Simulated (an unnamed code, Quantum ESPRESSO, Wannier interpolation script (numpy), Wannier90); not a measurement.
# MnSi: anomalous Hall and Nernst conductivities from Wannier functions, part 2 of 3

Wanted: a Wannier model of MnSi with spin–orbit coupling, checked against the run, and its Hall response.

Quantum ESPRESSO and Wannier90; PBE, plane waves, spinors with spin–orbit coupling; Wannier interpolation.

So far. Step 2 (Self-consistent run): The largest moment ends at 1.1 μB, far under the largest typed one.

The database entry behind the starting cell differs from later determinations by our own check (0.1 to 0.3 % short, probably kX units), so it need not match the best structure at ambient conditions.

**7. Check of the interpolation**

Level of this step: PBE plane-wave DFT on spinors with spin-orbit coupling, PseudoDojo norm-conserving fully relativistic potentials; Wannier interpolation (Wannier90).

Before any sum the model is held against the path.

Contents of w.win:

```
(the same file with)
geninterp = true
```

Started as:

```sh
$ OMP_NUM_THREADS=1 postw90.x w > geninterp.out
```

What it wrote:

```text
[excerpt: banners, tables of k-points and intermediate centres left out]
                                    SYSTEM
                                    ------
                              Lattice Vectors (Ang)
                    a_1     4.548000   0.000000   0.000000
                    a_2     0.000000   4.548000   0.000000
                    a_3     0.000000   0.000000   4.548000
                   Unit Cell Volume:      94.07221  (Ang^3)
                        Reciprocal-Space Vectors (Ang^-1)
                    b_1     1.381527   0.000000   0.000000
                    b_2     0.000000   1.381527   0.000000
                    b_3     0.000000   0.000000   1.381527
 *----------------------------------------------------------------------------*
 |   Site       Fractional Coordinate          Cartesian Coordinate (Ang)     |
 +----------------------------------------------------------------------------+
 | mn   1   0.13800   0.13800   0.13800   |    0.62762   0.62762   0.62762    |
 | mn   2   0.36200   0.86200   0.63800   |    1.64638   3.92038   2.90162    |
 | mn   3   0.63800   0.36200   0.86200   |    2.90162   1.64638   3.92038    |
 | mn   4   0.86200   0.63800   0.36200   |    3.92038   2.90162   1.64638    |
 | si   1   0.84600   0.84600   0.84600   |    3.84761   3.84761   3.84761    |
 | si   2   0.65400   0.15400   0.34600   |    2.97439   0.70039   1.57361    |
 | si   3   0.34600   0.65400   0.15400   |    1.57361   2.97439   0.70039    |
 | si   4   0.15400   0.34600   0.65400   |    0.70039   1.57361   2.97439    |
 *----------------------------------------------------------------------------*
 *-------------------------------- POSTW90 -----------------------------------*
 |  Number of Wannier Functions               :               104             |
[... cut ...]
 |  Global interpolation k-points defined     :                 F             |
 *----------------------------------------------------------------------------*
 *----------------------------------------------------------------------------*
 *------------------------Generic Band Interpolation--------------------------*
 |  Compute Properties at given k-points      :                 T             |
 |  Calculate band gradients                  :                 F             |
 |  Write data into a single file             :                 T             |
 *----------------------------------------------------------------------------*
 *---------------------------------- K-MESH ----------------------------------*
 +----------------------------------------------------------------------------+
 |                    Distance to Nearest-Neighbour Shells                    |
 |                    ------------------------------------                    |
 |          Shell             Distance (Ang^-1)          Multiplicity         |
 |          -----             -----------------          ------------         |
 +----------------------------------------------------------------------------+
 | The b-vectors are chosen automatically                                     |
 | The following shells are used:                       1                     |
 +----------------------------------------------------------------------------+
 |                        Shell   # Nearest-Neighbours                        |
 |                        -----   --------------------                        |
 |                          1               6                                 |
 +----------------------------------------------------------------------------+
 | Completeness relation is fully satisfied [Eq. (B1), PRB 56, 12847 (1997)]  |
 +----------------------------------------------------------------------------+
 |                  b_k Vectors (Ang^-1) and Weights (Ang^2)                  |
 |                  ----------------------------------------                  |
 |            No.         b_k(x)      b_k(y)      b_k(z)        w_b           |
 |            ---        --------------------------------     --------        |
 +----------------------------------------------------------------------------+
 |                           b_k Directions (Ang^-1)                          |
 |                           -----------------------                          |
 |            No.           x           y           z                         |
 |            ---        --------------------------------                     |
 +----------------------------------------------------------------------------+
 Reading restart information from file w.chk :
 written on   at 02:15:21 ... done
 *---------------------------------------------------------------------------*
 |                      Generic Band Interpolation routines                  |
 *---------------------------------------------------------------------------*
 |                                All done.                                  |
 *---------------------------------------------------------------------------*
 *===========================================================================*
 *===========================================================================*
 All done: postw90 exiting
[key lines of the parts left out:]
|  Fermi energy (eV)                         :             0.000             |
```

Wannier model against the run's bands. The electronic bands at the labelled points (eV, zero at the Fermi level; # counts the bands kept):

```tsv
point	#33	#34	#35	#36	#37	#38	#39	#40
Γ	-0.53	-0.50	-0.50	0.54	0.55	0.56	0.62	0.63
X	-0.45	-0.43	-0.32	-0.29	0.06	0.07	0.55	0.57
M	-0.62	-0.61	-0.51	-0.50	-0.31	-0.28	0.54	0.55
Γ	-0.53	-0.50	-0.50	0.54	0.55	0.56	0.62	0.63
R	0.01	0.03	0.04	0.05	0.17	0.18	0.20	0.21
X	-0.45	-0.43	-0.32	-0.29	0.06	0.07	0.55	0.57
```

The same for DFT:

```tsv
point	#33	#34	#35	#36	#37	#38	#39	#40
Γ	-0.53	-0.50	-0.50	0.54	0.55	0.56	0.62	0.63
X	-0.45	-0.43	-0.30	-0.28	0.09	0.10	0.57	0.58
M	-0.64	-0.63	-0.53	-0.53	-0.29	-0.29	0.55	0.56
Γ	-0.53	-0.50	-0.50	0.54	0.55	0.56	0.62	0.63
R	0.04	0.04	0.04	0.04	0.20	0.20	0.22	0.23
X	-0.45	-0.43	-0.30	-0.28	0.09	0.10	0.57	0.58
```

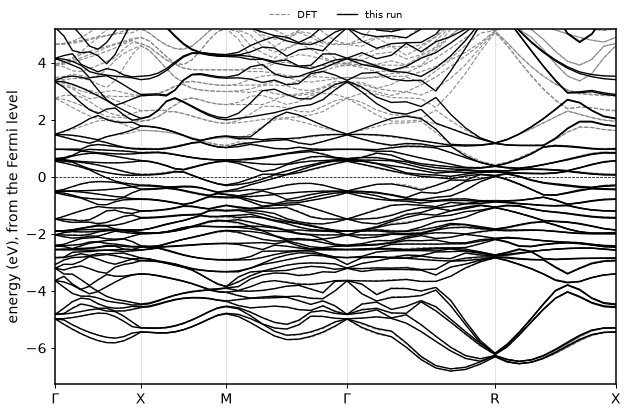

Electronic bands along the path; dashed: DFT.

Read from the output:

| Property | Result |
| --- | --- |
| miss along the path near the Fermi energy, r.m.s. | 0.0144 eV |
| miss along the path near the Fermi energy, largest | 0.084 eV |

**8. Berry-phase sums**

The Berry curvature peaks sharply where spin–orbit coupling splits states near the Fermi energy, so the sum is repeated on finer meshes, and a temperature smooths the occupation step.

A script takes Wannier90's subspace and gauge as they are, with no iterations of its own, and reads the exact spin matrices. Pairs of states closer than 0.02 eV are damped in the spin and orbital sums (the key broadening serves the optics alone). Meshes are rounded to multiples of the Wannier mesh, and the results are averaged over the point group, which imposes its zeros and equalities. The key l_leaves_out drops the listed p shells from the orbital operator. Vectors are given as (σ_yz, σ_zx, σ_xy). The axis is that of the majority spin, which the programs print as a positive magnetization (up less down electrons); the magnetic moment of electrons points against their spin, so papers that count along it give the other sign.

Contents of berry.in:

```
seed = w
model = wannier90
reduce_mesh = true
fermi_energy = 15.84415
temperature = 300
threads = 8
electrons = 44
moments = 0.623 0.623 0.623  0.624 0.623 0.623  0.623 0.624 0.623  0.623 0.623 0.624  -0.030 -0.030 -0.030  -0.030 -0.030 -0.030  -0.030 -0.030 -0.030  -0.030 -0.030 -0.030
meshes = 12 12 12  27 27 27  39 39 39
outer_window = 2.74 55.01
frozen_window = 2.74 17.84
l_leaves_out = 2 5 8 11  # p shells of the metals
broadening = 0.1
plane = -0.5 -0.0 -0.5  1 0 0  0 0 1
plane_points = 61
node_window = 0.2
node_mesh = 10
```

Started as:

```sh
$ python berry.py berry.in
```

What it wrote:

```text
Wannier interpolation of Berry-phase quantities

 bands 210, functions 104, k-points 27 (3 3 3), neighbours 6
 states in the outer window: 202 to 209; frozen: 54 to 55
 subspace: Omega_I = 69.5603 A^2 [...]; least singular value of the projections 2.74e-01; [...]; share on the trial orbitals 0.9450
 total spread 131.0045 A^2
   n      centre (A)                     spread (A^2)
   1    0.6208    0.6207    0.6207     2.0197
   2    0.6211    0.6211    0.6211     2.0287
   3    0.5531    0.6879    0.6839     1.9459
   4    0.5508    0.6883    0.6820     1.9632
   5    0.6836    0.5531    0.6876     1.9459
   6    0.6823    0.5508    0.6886     1.9633
[...]
sums are averaged over 3 operations of the point group (0 with time reversal)
 Fermi level of the model for 44 electrons at 300 K: 15.8111 eV (-33 meV from the typed one)
 model ready after 30 s

 anomalous Hall conductivity at the Fermi level (S/cm)
   mesh            T = 0: yz          zx          xy    |  T: yz          zx          xy       seconds   points summed
   12   12   12        -83.2       -83.2       -83.2  |      -112.5      -112.5      -112.5      11.0      1728
   27   27   27       -123.1      -123.1      -123.1  |       -91.7       -91.7       -91.7      41.3      6723
   39   39   39        -83.5       -83.5       -83.5  |       -98.3       -98.3       -98.3     118.0     20007
 mesh 12 12 12: spin Hall z:xy x:yz y:zx     -22.8     -22.8     -22.8; orbital    1849.6    1849.6    1849.6; Nernst  -0.840  -0.840  -0.840
 mesh 27 27 27: spin Hall z:xy x:yz y:zx     -20.7     -20.7     -20.7; orbital    1845.0    1845.0    1845.0; Nernst  -0.212  -0.212  -0.212
 mesh 39 39 39: spin Hall z:xy x:yz y:zx     -20.9     -20.9     -20.9; orbital    1846.6    1846.6    1846.6; Nernst  -0.192  -0.192  -0.192
 largest part removed by the averaging on the shifted mesh 12 12 12 (noise of model and mesh): ahc 98, shc 12, ohc 101

 at the Fermi level, T = 300 K: states below 44.000, density of states 3.838 /eV a cell
 anomalous Nernst conductivity yz zx xy (A/(m K)):    -0.192    -0.192    -0.192
 plasma energies xx yy zz (eV):    2.270    2.270    2.270
 spin moment of the model (muB):    2.315    2.315    2.315
 orbital moment about the atoms (muB):   0.0712   0.0712   0.0712
 spin Hall conductivity ((hbar/e) S/cm); rows current, columns field
   x        -0.1      -26.6       16.7
            17.8       -1.2      -20.9
           -29.5       42.8        1.3
   y         1.3      -29.5       42.8
            16.7       -0.1      -26.6
           -20.9       17.8       -1.2
   z        -1.2      -20.9       17.8
            42.8        1.3      -29.5
           -26.6       16.7       -0.1
 orbital (atom-centred) Hall conductivity ((hbar/e) S/cm); rows current, columns field
   x         0.5        1.1       -0.8
           -12.3        7.3     1846.6
            10.1    -1953.4       -2.5
   y        -2.5       10.1    -1953.4
            -0.8        0.5        1.1
          1846.6      -12.3        7.3
   z         7.3     1846.6      -12.3
         -1953.4       -2.5       10.1
             1.1       -0.8        0.5
 Berry curvature dipole D_ab:   0.0711   0.0682   0.0915   0.0915   0.0711   0.0682   0.0682   0.0915   0.0711

[...]
curvature map on 61 x 61 points: largest |Omega| x y z (A^2)      108.7       16.3       87.5

 touching points of neighbouring bands within 0.2 eV: 40 found (91 s; the search isn't exhaustive)
    k (fractional)              lower band  E-EF (eV)  Chern number
   0.2149   0.2109   0.2125       44       0.135 line or unresolved
   0.4974   0.4904  -0.4572       41      -0.007 line or unresolved
  -0.0667  -0.2845   0.3233       45       0.126 line or unresolved
  -0.2847   0.3232  -0.0676       45       0.126 line or unresolved
   0.3234  -0.0675  -0.2846       45       0.126 line or unresolved
   0.5000   0.4999  -0.4994       43       0.066 line or unresolved
  -0.1718  -0.2955   0.3073       45       0.131 line or unresolved
  -0.2955   0.3077  -0.1681       45       0.130 line or unresolved
   0.3072  -0.1702  -0.2957       45       0.130 line or unresolved
  -0.2837  -0.2842  -0.2844       45       0.140 line or unresolved
   0.4208   0.4913  -0.0626       45      -0.156 line or unresolved
   0.2300   0.0429  -0.2618       44       0.109 line or unresolved
   0.0405  -0.2619   0.2302       44       0.109 line or unresolved
  -0.2620   0.2294   0.0406       44       0.109 line or unresolved
   0.4080   0.4080   0.4080       42      -0.088       +1
  -0.4679  -0.4697  -0.3871       44       0.093       +1
  -0.3870  -0.4678  -0.4697       44       0.093       +1
  -0.4697  -0.3871  -0.4678       44       0.093       +1
  -0.3663   0.2403  -0.3568       44      -0.048       -1
  -0.3568  -0.3663   0.2403       44      -0.048       -1
   0.2404  -0.3568  -0.3663       44      -0.048       -1
  -0.2320  -0.3578  -0.3686       44      -0.051       -1
  -0.3686  -0.2321  -0.3578       44      -0.051       -1
  -0.3578  -0.3686  -0.2321       44      -0.051       -1
   0.3245   0.3245   0.3245       44       0.019       +1
   0.2343  -0.3629   0.3693       44      -0.059       -1
   0.3691   0.2345  -0.3628       44      -0.059       -1
  -0.3628   0.3691   0.2345       44      -0.059       -1
  -0.3643   0.3708  -0.2261       44      -0.062       -1
   0.3707  -0.2260  -0.3643       44      -0.062       -1
  -0.2262  -0.3642   0.3706       44      -0.062       -1
  -0.4547  -0.4658   0.3794       44       0.085       +1
   0.3794  -0.4546  -0.4658       44       0.085       +1
  -0.4657   0.3791  -0.4546       44       0.084       +1
  -0.2562   0.3998   0.1491       45       0.166 line or unresolved
   0.4011   0.1490  -0.2558       45       0.167 line or unresolved
   0.3913   0.4064  -0.4191       42      -0.099       +1
   0.4064  -0.4191   0.3914       42      -0.099       +1
  -0.4191   0.3912   0.4064       42      -0.099       +1
  -0.4992  -0.4992  -0.4992       42       0.064 line or unresolved

 done after 349 s
```

Elapsed: 5.8 min, on 8 threads; peak memory 1.3 GiB.

Counting electrons on the dense mesh moves the Fermi energy by -33 meV from the typed one; the mesh and smearing of the self-consistent run and the miss of the model all enter. All sums of the script use the moved value.

The model follows the run's bands within 1.5 eV of the Fermi energy to 14 meV r.m.s. and 84 meV at worst, inside the 50 and 400 meV that were set as limits.

On the meshes from coarse to fine the Hall conductivity along the spin axis at 300 K reads -195, -159 and -170 S/cm. The last step changes it by about 7 %.

T = 300 K, mesh [39, 39, 39]. The anomalous Hall conductivity, yz = zx = xy by shift of the Fermi energy, zero at the neutral filling:

```tsv
shift of the Fermi energy (eV)	anomalous Hall conductivity, yz = zx = xy (S/cm)
-1.50	139
-1.25	151
-1.00	-31.2
-0.75	10.7
-0.50	-268
-0.25	-142
0.00	-98.3
0.25	3.4
0.50	16.4
0.75	18.7
1.00	15.4
1.25	-64.7
1.50	-5.9
```

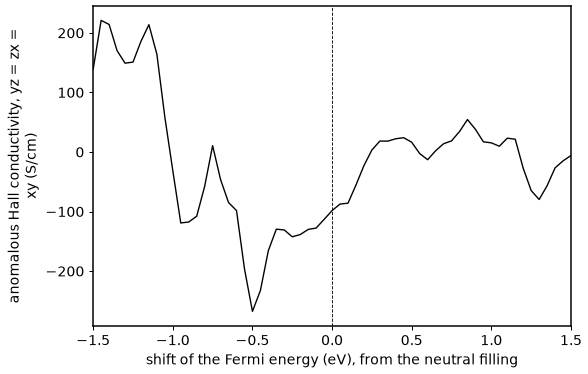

Anomalous Hall conductivity, yz = zx = xy against shift of the Fermi energy.

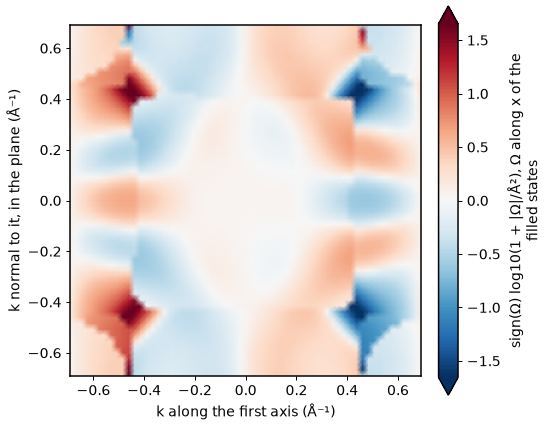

Sign(Ω) log10(1 + |Ω|/Å²), Ω along x of the filled states over k along [1.0, 0.0, 0.0] and k along [0.0, 0.0, 1.0].

Touching points found near the Fermi energy:

```tsv
k1	k2	k3	lower band of the model	E - EF (eV)	Chern number (0: line or unresolved)
0.2149	0.2109	0.2125	44	0.135	0
0.4974	0.4904	-0.4572	41	-0.007	0
-0.0667	-0.2845	0.3233	45	0.126	0
-0.2847	0.3232	-0.0676	45	0.126	0
0.3234	-0.0675	-0.2846	45	0.126	0
0.5	0.4999	-0.4994	43	0.066	0
-0.1718	-0.2955	0.3073	45	0.131	0
-0.2955	0.3077	-0.1681	45	0.13	0
0.3072	-0.1702	-0.2957	45	0.13	0
-0.2837	-0.2842	-0.2844	45	0.14	0
0.4208	0.4913	-0.0626	45	-0.156	0
0.23	0.0429	-0.2618	44	0.109	0
0.0405	-0.2619	0.2302	44	0.109	0
-0.262	0.2294	0.0406	44	0.109	0
0.408	0.408	0.408	42	-0.088	1
-0.4679	-0.4697	-0.3871	44	0.093	1
-0.387	-0.4678	-0.4697	44	0.093	1
-0.4697	-0.3871	-0.4678	44	0.093	1
-0.3663	0.2403	-0.3568	44	-0.048	-1
-0.3568	-0.3663	0.2403	44	-0.048	-1
0.2404	-0.3568	-0.3663	44	-0.048	-1
-0.232	-0.3578	-0.3686	44	-0.051	-1
-0.3686	-0.2321	-0.3578	44	-0.051	-1
-0.3578	-0.3686	-0.2321	44	-0.051	-1
0.3245	0.3245	0.3245	44	0.019	1
0.2343	-0.3629	0.3693	44	-0.059	-1
0.3691	0.2345	-0.3628	44	-0.059	-1
-0.3628	0.3691	0.2345	44	-0.059	-1
-0.3643	0.3708	-0.2261	44	-0.062	-1
0.3707	-0.226	-0.3643	44	-0.062	-1
-0.2262	-0.3642	0.3706	44	-0.062	-1
-0.4547	-0.4658	0.3794	44	0.085	1
0.3794	-0.4546	-0.4658	44	0.085	1
-0.4657	0.3791	-0.4546	44	0.084	1
-0.2562	0.3998	0.1491	45	0.166	0
0.4011	0.149	-0.2558	45	0.167	0
0.3913	0.4064	-0.4191	42	-0.099	1
0.4064	-0.4191	0.3914	42	-0.099	1
-0.4191	0.3912	0.4064	42	-0.099	1
-0.4992	-0.4992	-0.4992	42	0.064	0
```

Lorentzian half width 0.1 eV; sound only where both levels lie in the frozen window. Interband conductivity against photon energy:

```tsv
photon energy (eV)	Re xx = Re yy = Re zz (S/cm)	Re yz = Re zx = Re xy (S/cm)	Im yz = Im zx = Im xy (S/cm)
0.000	1654	-72	0
0.500	2164	-30	-16
1.000	2773	-43	-30
1.500	3969	-18	-39
2.000	5392	-5	-25
2.500	5808	-20	-12
3.000	5008	-9	-29
3.500	4285	5	1
4.000	4507	-5	-18
4.500	5351	-16	-10
5.000	5957	-5	-24
5.500	7466	5	-13
6.000	8304	-14	-20
```

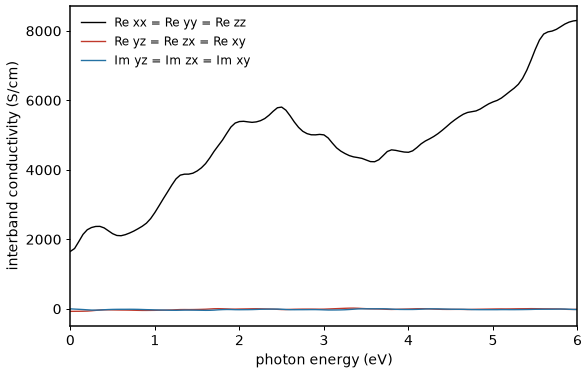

Interband conductivity against photon energy.

(Part 2 of 3 ends here.)

[Logs and program files are shortened in this print: banners, set-up blocks, solver, clock and traceback lines can be left out without a mark of their own.]

[Logs are printed without paths, hosts, clocks, repeated set-up lines and the standing remarks that a program may print on its own settings, such as how far it seeks lower states.]

[Hosts, paths, dates, database ids (printed as entryN), source tags and the programs' standing remarks are cut or masked in the printed files.]

[Where a cell is said to come from a database of computed structures, the database is the Materials Project.]

[Lattice constants of own cells that a recipe calls measured were typed without a cited source.]

[This study's Quantum ESPRESSO runs used version 7.5.]
